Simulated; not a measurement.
# BaZrO3: what the settings do to the optical spectrum, part 2 of 2

How far do the settings move the optical read-outs of BaZrO3?

DFT, PBE, plane-wave PAW, default files, scalar-relativistic, independent-particle optical response without local fields.

So far, electronic dielectric constant ε∞, mean over x, y and z (by symmetry where fewer were run): step 2 (spectrum, PBE, no local fields) 4.99; step 5 (static response on the run's mesh, 4×4×4, PBE, local fields) 4.83.

## 6. Sum at the mesh points, shifted, 6×6×6 (continued)

The Im ε has structure finer than the step of the table below, so its rows give means over 2 eV, whole bins alone (the curve runs from 0 to 25 eV). Peaks (eV: height): base run 6.3: 9.44, 8.0: 8.03, 9.4: 7.19, 19.0: 4.70; sum at the mesh points, shifted, 6×6×6 5.5: 11.9, 6.4: 8.87, 6.8: 7.03, 7.8: 8.98, 8.3: 10.7, 8.8: 6.48, 9.5: 8.88.

The runs together. The Im ε by photon energy; means over each step:

```csv
photon energy (eV),base run,"sum at the mesh points, shifted, 6×6×6"
2,0,0
4,1.28,1.32
6,5.43,5.52
8,4.77,4.71
10,5.14,5.03
12,1.56,1.59
14,0.788,0.788
16,1.80,1.83
18,3.52,3.49
20,1.88,1.85
22,1.04,1.05
24,0.541,0.553
```

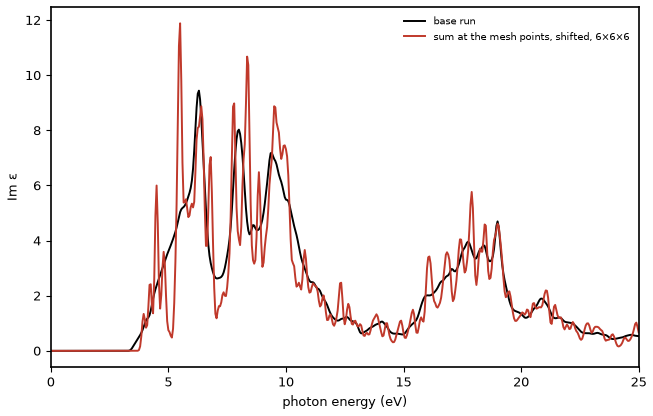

Im ε against photon energy.

ε∞ hardly moves (4.986 to 4.978) and the least direct gap goes from 3.43 to 3.93 eV, in 15 % of the base run's time.

## 7. Static response, LDA

A static field by perturbation theory: the induced potential is included, and the Born charges come with it.

This step: DFT, LDA, plane-wave PAW, default files, scalar-relativistic, static field response by perturbation theory with local fields.

Contents of input.yaml:

```yaml
crystal:
  lattice:
    - [4.19134, 0.0, 0.0]
    - [0.0, 4.19134, 0.0]
    - [0.0, 0.0, 4.19134]
  atoms:
    - { symbol: Ba, position: [0.0, 0.0, 0.0] }
    - { symbol: Zr, position: [0.5, 0.5, 0.5] }
    - { symbol: O, position: [0.5, 0.5, 0.0] }
    - { symbol: O, position: [0.5, 0.0, 0.5] }
    - { symbol: O, position: [0.0, 0.5, 0.5] }
kpoints:
  mp_grid: { grid: [5, 5, 5] }
scf:
  occupations: { method: fixed }
hamiltonian:
  xc: lda
  pseudopotentials: { kind: paw }
dielectric: {}
```

On the command line:

```
dft run input.yaml --threads 2 --pin off --max-ram 5120MiB --backend cpu --events-out ev --progress --plain --runs-dir out
```

Numbers of over 12 decimals in the logs are rounded to 6 here.

Log:

```text
[...]
Crystal: 5 atoms, lattice volume = 73.631 Å³
Basis set: ecut = 420 eV, 1419 PW (Γ), exchange–correlation on 60×60×60 points (8 copies of the dense FFT grid, shifted against one another)
Bands: 25, of which v1, the nominal top of the filled ones, is band 20 counted from 1 (19 counted from 0)
[...]
k-points: 18 of 125 (irreducible under 8 space group operations, time reversal used)
[...]
SCF 1 converged in 8 iterations: F = -11532.352205 eV  dr2 = 1.59e-11
[...]
Bands: 21, of which v1, the nominal top of the filled ones, is band 20 counted from 1 (19 counted from 0)
k-points: 10 of 216
[...]
SCF 1 converged in 4 iterations: F = -11532.350638 eV  dr2 = 1.91e-8
[...]
SCF converged after 8 iterations
Free energy (F): -11532.352205 eV
[...]
Fermi energy:    9.336965 eV
[...]
ε∞ (high-frequency dielectric tensor):
[...]
solved inside a basis spanned on kpoints, on 6×6×6 k-points, its susceptibility summed on 10×10×10: ε∞ is read to err by 1.7e-2, Z* by 3.3e-2 e (field_mesh: kpoints solves on kpoints); Z* is corrected for what the basis lacks
```

Run time: 20 s. Hardware: 2 threads of Arm Neoverse V1, shared host; peak memory 0.49 GiB.

Read-outs, printed or worked out from the files:

- electronic dielectric constant ε∞, mean over x, y and z (by symmetry where fewer were run): 4.910

ε∞ with local fields:

```
4.91 0.00 0.00
0.00 4.91 0.00
0.00 0.00 4.91
```

Diagonal elements. Born, by row:

```csv
atom,Z*xx (e),Z*yy (e),Z*zz (e)
Ba1,2.732,2.732,2.732
Zr2,6.089,6.089,6.089
O3,-2.014,-2.014,-4.792
O4,-2.014,-4.792,-2.014
O5,-4.792,-2.014,-2.014
```

The ε∞ with local fields is isotropic, 4.91.

## 8. The ladder

Missteps, static runs and runs along another axis are left out of this table.

Times are for 2 threads of Arm Neoverse V1, shared host. The runs compared:

```csv
no.,run,"electronic dielectric constant ε∞, mean over x, y and z (by symmetry where fewer were run)",least direct gap on the mesh (eV),time,memory (GiB)
1,spectrum,4.986,3.435,49 s,0.93
2,"coarser mesh, 2×2×2",4.990,3.435,27 s,0.66
3,functional r2SCAN,4.492,3.973,64 s,1.1
4,"sum at the mesh points, shifted, 6×6×6 (k not converged)",4.978,3.930,7.3 s,0.36
```

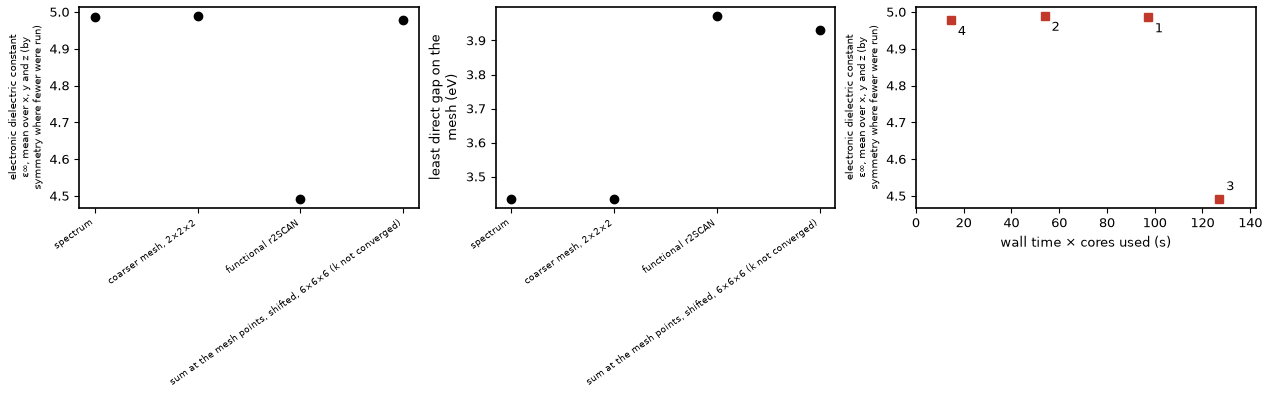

The series as plots; the last panel sets the first result against cost, with the runs numbered as in the table.

## 9. Summary of results

```
electronic dielectric constant ε∞, mean over x, y and z (by symmetry where fewer were run) (independent particles)                                  : 4.99
absorption onset, first axis (α over 10⁴ cm⁻¹, or the direct gap if that lies higher)                                                               : 3.49 eV
main peak of Im epsilon, first axis                                                                                                                 : 6.29 eV
photocurrent from vertical transitions in a film 500 nm thick on a perfect mirror (two passes), AM1.5G, no front reflection, all carriers collected : 0.445 mA/cm²
electronic dielectric constant ε∞, mean over x, y and z (by symmetry where fewer were run) (static response on the run's mesh, 4×4×4)               : 4.83
electronic dielectric constant ε∞, mean over x, y and z (by symmetry where fewer were run) (static response, LDA)                                   : 4.91
```

In words: ε∞ moves most in “functional r2SCAN” (-10 %). It changes by under 1 % in “sum at the mesh points, shifted, 6×6×6” and “coarser mesh, 2×2×2”. The absorption coefficient passes 10⁴ cm⁻¹ at 3.49 eV, in the ultraviolet, so the visible is passed. With local fields and the functional's kernel the static response is 4.83 against 4.99 for independent particles (-3 %). Across the runs of step 8 the electronic dielectric constant ε∞, mean over x, y and z (by symmetry where fewer were run) runs from 4.49 (functional r2SCAN) to 4.99 (coarser mesh, 2×2×2), while the wall time spans a factor of 8.7. In the base spectrum excitons and phonon-assisted transitions are missing, and so are local fields; PBE gaps are as a rule too small, which pulls the onset down and ε∞ up. In the base run ε includes the program's bounded estimate of what the bands above those summed add. Spin-orbit coupling is left out although heavy atoms are present.

[Logs are printed without paths, hosts, clocks, repeated set-up lines and the standing remarks that a program may print on its own settings, such as how far it seeks lower states.]

[Hosts, paths, dates, database ids (printed as entryN), source tags and the programs' standing remarks are cut or masked in the printed files.]
